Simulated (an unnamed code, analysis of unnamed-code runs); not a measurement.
**InS(001): segregation of Mg_In**

Question: does neutral Mg_In prefer the (001) surface of InS or the inside, and by how much? The same defect is put at one site in each of several layers from the top towards the middle of one slab. Model: a cell of 48 host atoms with 1 In taken out and 1 Mg put in.

Main program and level: unnamed code; plane-wave PAW DFT, PBEsol; a slab with vacuum, neutral defects.

### Step 1. Starting point

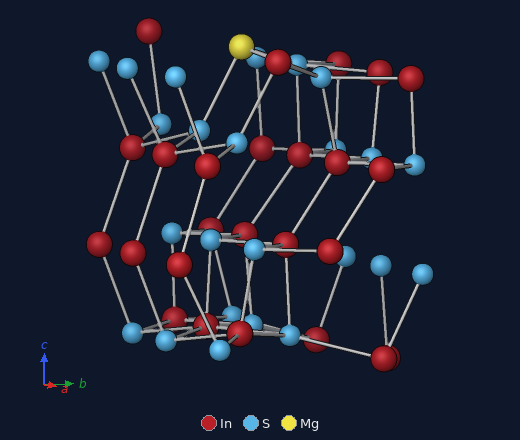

The starting structure, seen from the side, with the c axis up (indium red, sulfur blue, magnesium yellow). Some periodic images of atoms are drawn too.

The cell holds 48 atoms: 23 In, 24 S and 1 Mg. Cell: a = 11.865 Å, b = 9.414 Å, c = 21.000 Å, α = 90.0°, β = 90.0°, γ = 90.0°. It derives from InS (space group Pnnm), repeated 3×2×1. Vacuum lies along c. Nearest the centre at fractional (0.671, 0.587, 0.708): Mg27 at 0.00 Å, S23 at 2.67 Å, S29 at 2.94 Å, S45 at 2.97 Å, S21 at 4.22 Å, In19 at 4.28 Å, In43 at 4.39 Å, S37 at 4.40 Å.

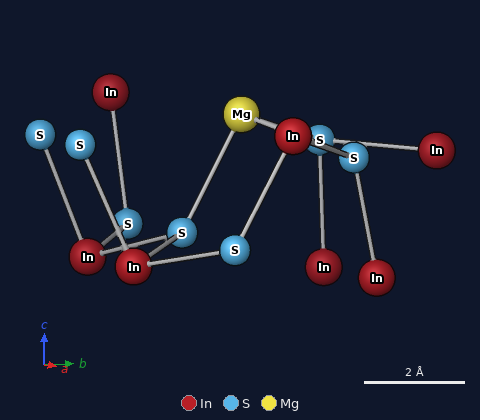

The atoms within 5 Å of the centre.

Structure file:

```xyz
48
Lattice="11.8648 0.0000 0.0000 0.0000 9.4139 0.0000 0.0000 0.0000 21.0000" Properties=species:S:1:pos:R:3
In    1.8532    2.7953   11.7986
In    1.8632    1.9536    8.9939
In    3.9044    0.2254   14.1166
In    3.9552    4.7435    6.8937
S     1.8975    1.8299   14.3671
S     1.9520    3.1326    6.5423
S     3.7517    4.3898   12.4650
S     3.8528    0.4341    8.6151
In    2.0466    7.9189   11.6334
In    2.0697    6.3794    9.3247
In    3.4423    4.1261   15.1120
In    4.4486    8.8106    6.2808
S     2.0818    7.7392   14.2343
S     2.3736    6.9332    6.8663
S     4.0367    9.5083   11.6591
S     3.9735    4.6573    9.3664
In    5.7682    2.9433   11.9221
In    5.8156    1.9421    9.1789
In    7.7027    0.3115   14.0655
In    7.8793    4.5039    6.9048
S     5.7932    1.9377   14.4086
S     5.8618    2.9168    6.6332
S     7.8404    4.3166   12.4942
S     7.6996    0.3446    8.5488
In    5.9911    7.8553   11.6485
In    6.0048    6.2131    9.3993
Mg    7.9671    5.5277   14.8742
In    7.4526   10.0263    5.8968
S     6.1174    7.7278   14.2344
S     6.0462    6.4208    6.8149
S     8.0158    9.3943   11.6358
S     7.9864    4.6095    9.3735
In    9.7643    2.7167   11.9316
In    9.7291    1.7713    9.1289
In   11.8625   -0.0063   14.1060
In   11.6618    4.3709    6.8880
S     9.8362    1.5695   14.4151
S     9.7409    2.7512    6.6108
S    11.7205    4.2680   12.3367
S    11.7849    0.3647    8.5085
In   10.0051    7.7707   11.6395
In    9.9619    6.2460    9.3219
In   12.3413    5.3069   14.6588
In   11.8627    8.5976    6.1166
S    10.2976    7.2012   14.0922
S    10.0353    6.3519    6.7225
S    11.8972    9.5082   11.6351
S    11.9890    4.7082    9.3037
```

The cell's shortest repeat is 9.4 Å.

### Step 2. The clean slab

The slab is cut stoichiometric, symmetric and without a dipole, at the in-plane lattice of the database's bulk structure, and all its atoms relax. Miller indices refer to pymatgen's conventional standard cell, whose axes can be ordered otherwise than in the space-group symbol.

slab/input.yaml

```yaml
crystal:
  lattice:
    - [3.954932, 0.0, 0.0]
    - [0.0, 4.706971, 0.0]
    - [0.0, 0.0, 21.0]
  atoms:
    - { symbol: In, position: [0.5, 0.6257491, 0.5605307] }
    - { symbol: In, position: [0.5, 0.3742509, 0.4394693] }
    - { symbol: In, position: [1.0, 0.1257491, 0.6930681] }
    - { symbol: In, position: [1.0, 0.8742509, 0.3069319] }
    - { symbol: S, position: [0.5, 0.4612906, 0.674994] }
    - { symbol: S, position: [0.5, 0.5387094, 0.325006] }
    - { symbol: S, position: [1.0, 0.9612906, 0.5786048] }
    - { symbol: S, position: [1.0, 0.0387094, 0.4213952] }
basis:
  ecutwfc: 420
  xc_grid: 2
hamiltonian:
  xc: pbesol
kpoints:
  mp_grid: { grid: [3, 2, 1] }
scf:
  occupations: { method: fermi_dirac, width: 0.01 }
  max_iter: 80
relax:
  f_tol: 0.01
  max_steps: 100
  random_displacement: { amplitude: 0.03, seed: 2432 }
output:
  forces: true
  eigenvalues: true
```

Run with:

```console
$ dft run input.yaml --threads 4 --pin off --max-ram 18841MiB --backend cpu --events-out ev --progress --plain --runs-dir out
```

Numbers of over 12 decimals in the logs are rounded to 6 here.

Log:

```text
[... repeated set-up lines and file paths are left out, and long positions are rounded to six places ...]
The last accepted step is kept in <dir> (removed where the run ends without a failure and the disk answers)
Engine: dft, aarch64-unknown-linux-gnu
Pseudopotentials: kind: paw
Pseudopotential: In, paw, valence charge 13, recommended cutoff 420 eV (normal), In.paw
Pseudopotential: S, paw, valence charge 6, recommended cutoff 420 eV (normal), S.paw
Functional definition: PBEsol
  exchange = pbesol_x
  correlation = pbesol_c
Crystal: 8 atoms, lattice volume = 390.931 Å³
Basis set: ecut = 420 eV, 7665 PW (Γ), exchange–correlation on 54×64×288 points (8 copies of the dense FFT grid, shifted against one another)
Bands: 46, of which v1, the nominal top of the filled ones, is band 38 counted from 1 (37 counted from 0)
Symmetry: 1 space group operations
k-points: 4 of 6 (time reversal used)
Non-local potential: In, projectors of the file, l = 0: 2, l = 1: 2, l = 2: 2, l = 3: 2
Non-local potential: S, projectors of the file, l = 0: 2, l = 1: 2, l = 2: 2
PAW form: soft (Blöchl's): semilocal exchange-correlation on the pseudo side does not see the compensation charge
PAW frozen core: In, regenerated for the run's functional, and the local potential with it (the file was generated under x = pbe(κ = 0.804, μ = 0.219515), c = pbe(β = 0.066725))
PAW frozen core: S, regenerated for the run's functional, and the local potential with it (the file was generated under x = pbe(κ = 0.804, μ = 0.219515), c = pbe(β = 0.066725))
PAW one-centre angular grid: In, 590 points (default); XC on 64 Gauss nodes
PAW one-centre angular grid: S, 110 points (default); XC on 64 Gauss nodes
Initial density: superposition of atomic densities (neutral atoms: chi_scale 0, normalization atom), corrected by the library's trained network
Initial wavefunctions: pseudopotential atomic-orbital guess
Functional: x = pbesol(κ = 0.804, μ = 0.123457), c = pbesol(β = 0.046)
SCF iter   1: F=—  HF=-25643.272557 eV  |F-HF|=—  |Δ(HF+E_count)|=         —  Δρ=4.73e-3  dr2=2.85e-1  ethr=1.77e-3  ⟨swp⟩=7.5  Hψ=759  notcnv=0
preconditioner: auto → LDOS  [insulator: Δε(μ)=0.064 eV  Ē_g=12.894 eV  σ=0.010 eV  W_gap=0.92  n_scr=56 (ndim 8)  ℏωp=16.4 eV  f_vac=0.450  D(μ)=5.36/eV (n_scr^D=20)  ε∞_Penn≈2.6  β→1.0]
SCF iter   2: F=—  HF=-25643.245245 eV  |F-HF|=—  |Δ(HF+E_count)|=   2.73e-2  Δρ=3.92e-3  dr2=1.48e-1  ethr=3.75e-4  ⟨swp⟩=3.2  Hψ=415  notcnv=0  defer=8
SCF iter   3: F=—  HF=-25643.208511 eV  |F-HF|=—  |Δ(HF+E_count)|=   3.67e-2  Δρ=9.38e-4  dr2=1.35e-2  ethr=1.95e-4  ⟨swp⟩=3.5  Hψ=373  notcnv=0  defer=8
SCF iter   4: F=—  HF=-25643.206475 eV  |F-HF|=—  |Δ(HF+E_count)|=   2.04e-3  Δρ=2.92e-4  dr2=1.59e-3  ethr=1.78e-5  ⟨swp⟩=3.0  Hψ=400  notcnv=0  defer=8
[...]
relax step   1: F+E_penalty+E_count = -25643.20633196 eV  Δ(F+E_penalty+E_count) = +0.000e0 eV  max|allowed force component| = 7.989e-1 eV/Å  Δτ_max = 0.0000 Å  (8 SCF iters, dr2 threshold 2.50e-6 eV, accepted)
[...]
relax step   2: F+E_penalty+E_count = -25643.54535568 eV  Δ(F+E_penalty+E_count) = -3.390e-1 eV  max|allowed force component| = 2.845e-1 eV/Å  Δτ_max = 0.1946 Å  (7 SCF iters, dr2 threshold 3.99e-5 eV, accepted)
[...]
relax step   5: F+E_penalty+E_count = -25643.61882879 eV  Δ(F+E_penalty+E_count) = -1.909e-3 eV  max|allowed force component| = 2.766e-2 eV/Å  Δτ_max = 0.0176 Å  (7 SCF iters, dr2 threshold 8.15e-7 eV, accepted)
[...]
relax step   7: F+E_penalty+E_count = -25643.61915622 eV  Δ(F+E_penalty+E_count) = -2.855e-5 eV  max|allowed force component| = 1.060e-3 eV/Å  Δτ_max = 0.0019 Å  (5 SCF iters, accepted)
SCF converged after 5 iterations
Free energy (F): -25643.619156 eV
Harris-Foulkes:  -25643.619156 eV  (|F-HF|=2.43e-8)
Internal energy: -25643.619156 eV  (E = F + TS)
E sigma→0 (E₀):  -25643.619156 eV
Entropy (-TS):   -0.000000 eV (-0.000 meV/atom)
Fermi energy:    1.650434 eV
--- Per-component energies (eV) ---
  E_band       = -653.148128
  E_kinetic    = 1389.766403
  E_local      = -32393.940907  (includes V_loc(G=0)·N_el)
  E_nonlocal   = 1589.739708
  E_hartree    = 15365.636787
  E_xc         = -1234.383042
  E_vxc        = -743.296287  (∫ρ·V_xc dr)
  E_paw        = -18670.252277  (= ΣΔE_a)
  E_vpaw       = -1226.705367  (= ΣTr[D̂ρ^β])
  E_aug_tail   = 0.000107  (compensation charges beyond the density's cutoff)
  E_ewald      = 8308.622658
  E_core_change = 1.191407  (= ΣΔE_core)
  E_smearing   = -0.000000  (= −TS)
  E_closure    = 0.000000  (closes the sum)
  Σ components = -25643.619156   (vs F -25643.619156, Δ=0.00e0)
--- Forces (eV/Å), atoms counted from 1 ---
  atom   1  In     0.00020009     0.00008641    -0.00059003
  atom   2  In     0.00015578    -0.00016093    -0.00094607
  atom   3  In    -0.00018953     0.00034035    -0.00091607
  atom   4  In     0.00015813     0.00106031    -0.00004618
  atom   5  S     -0.00005483    -0.00052336     0.00060299
  atom   6  S     -0.00006418    -0.00060244     0.00035657
  atom   7  S     -0.00015941    -0.00012420     0.00105516
  atom   8  S     -0.00004584    -0.00007380     0.00047863
  max |Σ_I F_I| component: 5.00e-6 eV/Å
--- Band table (eV) ---
  k-point 0: bands = ["-13.4440", "-13.3484", "-13.1220", "-13.0970", [... 38 left out ...] "4.9206", "5.1443", "5.6752", "6.0179"]
  k-point 1: bands = ["-13.3676", "-13.2933", "-13.1038", "-13.1033", [... 38 left out ...] "4.2257", "4.6224", "5.2130", "5.5129"]
  [... further k-points left out ...]
--- Relaxed structure (7 steps of the walk, 7 accepted, 0 SCFs on fresh bases) ---
  F+E_penalty+E_count = -25643.61915622 eV   max|allowed force component| = 1.060e-3 eV/Å
  atoms:
    - { symbol: In, position: [0.498556, 0.627813, 0.561157] }
    - { symbol: In, position: [0.498472, 0.373456, 0.438318] }
    - { symbol: In, position: [0.998639, 0.129738, 0.682040] }
    - { symbol: In, position: [0.998444, 0.871183, 0.317411] }
    - { symbol: S, position: [0.498623, 0.505749, 0.679493] }
    - { symbol: S, position: [0.498459, 0.495422, 0.319945] }
    - { symbol: S, position: [0.998569, 0.984912, 0.565566] }
    - { symbol: S, position: [0.998482, 0.016354, 0.433838] }
```

Wall time 16 s (4 threads of Arm Neoverse V1, shared host); peak memory 0.62 GiB.

Step by step:

```csv
step,energy less that of the first step (eV),largest force component (eV/Å)
1,0.0000,0.7989
2,-0.3390,0.2845
3,-0.3874,0.2174
4,-0.4106,0.0788
5,-0.4125,0.0277
6,-0.4128,0.0154
7,-0.4128,0.0011
```

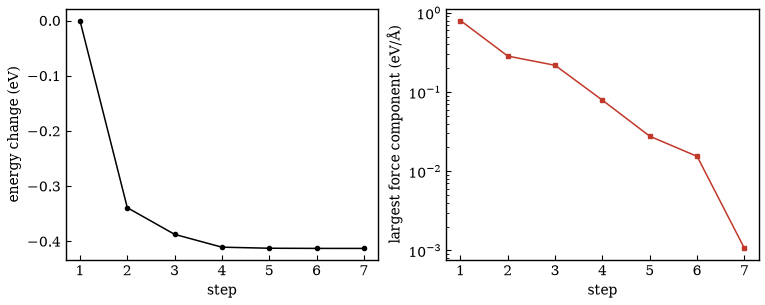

Energy and largest force along the relaxation.

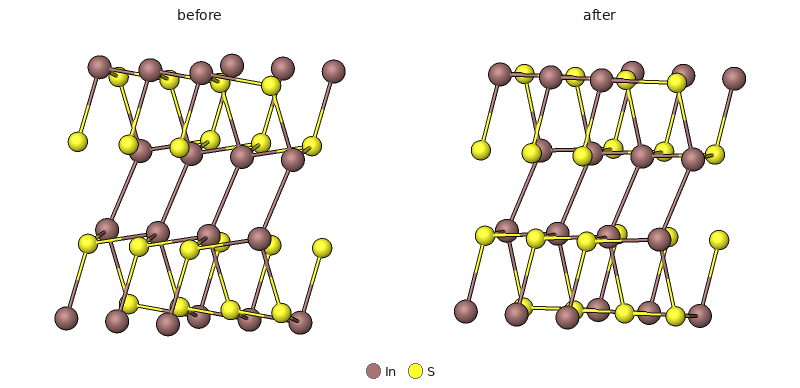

The structure before and after the relaxation, drawn at the same scale.

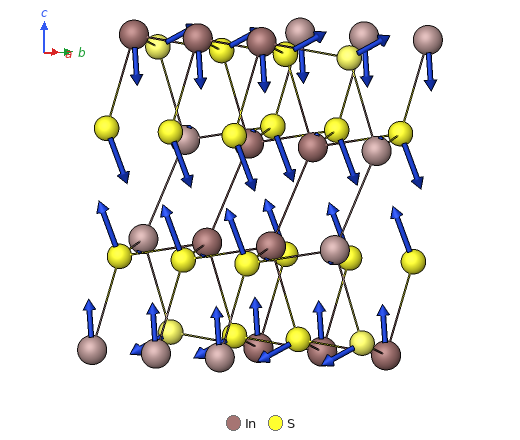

Displacements in the relaxation from the typed sites, exaggerated, the mean shift taken out; the longest in the cell stands for 0.29 Å. 2×1×1 cells are drawn. Some periodic images of atoms are drawn too.

The atoms that moved most (Å, from the sites as typed, ahead of the random displacement, the mean shift of all atoms taken out):

```csv
atom,dx,dy,dz,length
S7,0.000,0.108,-0.268,0.289
S8,0.000,-0.108,0.267,0.288
S5,0.000,0.207,0.100,0.230
S6,0.000,-0.206,-0.100,0.230
In4,0.000,-0.017,0.226,0.227
In3,0.000,0.016,-0.226,0.226
In1,0.000,0.007,0.019,0.020
In2,0.000,-0.006,-0.018,0.019
```

With the common shift taken out, atoms move by up to 0.29 Å from the bulk-cut sites, and by up to 0.27 Å along the normal.

On a dense mesh the slab's energy differs by 14 meV an atom, so the sampling is kept; the layers are compared at one sampling, where most of this error should cancel, which was not tested.

### Step 3. Does the supercell reconstruct?

The clean supercell is relaxed from displaced atoms, since a reconstruction that only the larger cell allows would otherwise be counted to the defect.

pristine.relax/input.yaml

```yaml
crystal:
  lattice:
    - [11.864796, 0.0, 0.0]
    - [0.0, 9.413942, 0.0]
    - [0.0, 0.0, 21.0]
  atoms:
    - { symbol: In, position: [0.16618535, 0.3139067, 0.56115729] }
    - { symbol: In, position: [0.16615736, 0.18672796, 0.43831786] }
    - { symbol: In, position: [0.33287981, 0.06486918, 0.68204014] }
    - { symbol: In, position: [0.33281462, 0.43559131, 0.31741053] }
[... 38 atom lines left out ...]
    - { symbol: In, position: [0.99954648, 0.56486918, 0.68204014] }
    - { symbol: In, position: [0.99948129, 0.93559131, 0.31741053] }
    - { symbol: S, position: [0.83287428, 0.75287444, 0.67949348] }
    - { symbol: S, position: [0.83281979, 0.74771109, 0.31994494] }
    - { symbol: S, position: [0.99952311, 0.99245594, 0.56556553] }
    - { symbol: S, position: [0.99949397, 0.50817695, 0.43383833] }
basis:
  ecutwfc: 420
  xc_grid: 2
hamiltonian:
  xc: pbesol
kpoints:
  mp_grid: { grid: [1, 1, 1] }
scf:
  occupations: { method: fermi_dirac, width: 0.01 }
  max_iter: 100
output:
  forces: true
relax:
  f_tol: 0.015
  max_steps: 80
  random_displacement: { amplitude: 0.05, seed: 2441 }
```

Log:

```text
[...]
Crystal: 48 atoms, lattice volume = 2345.585 Å³
Basis set: ecut = 420 eV, 45839 PW (Γ), exchange–correlation on 160×128×288 points (8 copies of the dense FFT grid, shifted against one another)
Bands: 276, of which v1, the nominal top of the filled ones, is band 228 counted from 1 (227 counted from 0)
Symmetry: 1 space group operations
k-points: 1
[...]
SCF iter   1: F=—  HF=-153861.753030 eV  |F-HF|=—  |Δ(HF+E_count)|=         —  Δρ=5.30e-3  dr2=1.33e0  ethr=1.77e-3  ⟨swp⟩=6.0  Hψ=1036  notcnv=0  defer=24
[...]
SCF iter  11: F=-153861.379949 eV  HF=-153861.379953 eV  |F-HF|=3.87e-6  |Δ(HF+E_count)|=   4.76e-6  Δρ=6.20e-6  dr2=4.98e-6  ethr=1.23e-9  ⟨swp⟩=4.0  Hψ=776  notcnv=0
SCF 1 converged in 11 iterations: F = -153861.379949 eV  dr2 = 4.98e-6
[...]
- { symbol: S, position: [0.165019, 0.332595, 0.311728] }
    - { symbol: S, position: [0.316699, 0.466141, 0.593761] }
    - { symbol: S, position: [0.325217, 0.045937, 0.410431] }
    - { symbol: In, position: [0.172991, 0.841015, 0.554160] }
    - { symbol: In, position: [0.174939, 0.677487, 0.444223] }
    - { symbol: In, position: [0.290622, 0.438128, 0.719809] }
    - { symbol: In, position: [0.375440, 0.935740, 0.299273] }
    - { symbol: S, position: [0.175953, 0.821928, 0.678012] }
    - { symbol: S, position: [0.200550, 0.736316, 0.327156] }
    - { symbol: S, position: [0.340720, 1.009855, 0.555384] }
    - { symbol: S, position: [0.335396, 0.494556, 0.446207] }
[...]
- { symbol: In, position: [0.843754, 0.825275, 0.554453] }
    - { symbol: In, position: [0.840114, 0.663317, 0.444088] }
    - { symbol: In, position: [1.040656, 0.563562, 0.698228] }
    - { symbol: In, position: [1.000319, 0.913112, 0.291457] }
    - { symbol: S, position: [0.868409, 0.764776, 0.671249] }
    - { symbol: S, position: [0.846297, 0.674559, 0.320307] }
    - { symbol: S, position: [1.003222, 1.009838, 0.554241] }
    - { symbol: S, position: [1.010960, 0.499958, 0.443225] }
[key lines of the parts left out:]
SCF converged after 7 iterations
Free energy (F): -153864.357434 eV
Fermi energy:    1.567500 eV
```

Run time: 7.5 min. Hardware: 4 threads; peak memory 2.1 GiB; 29 min of CPU time.

Atoms end at most 1.52 Å from the small cell's positions: the larger cell lets the slab distort, and the defects are built on the new structure.

(Part 1 of 3 ends here.)

[Logs are printed without paths, hosts, clocks, repeated set-up lines and the standing remarks that a program may print on its own settings, such as how far it seeks lower states.]

[Hosts, paths, dates, database ids (printed as entryN), source tags and the programs' standing remarks are cut or masked in the printed files.]

[Maps of the electrostatic potential energy from the unnamed code leave out the sawtooth potential of an applied field or a dipole correction, so their vacuum need not be flat.]
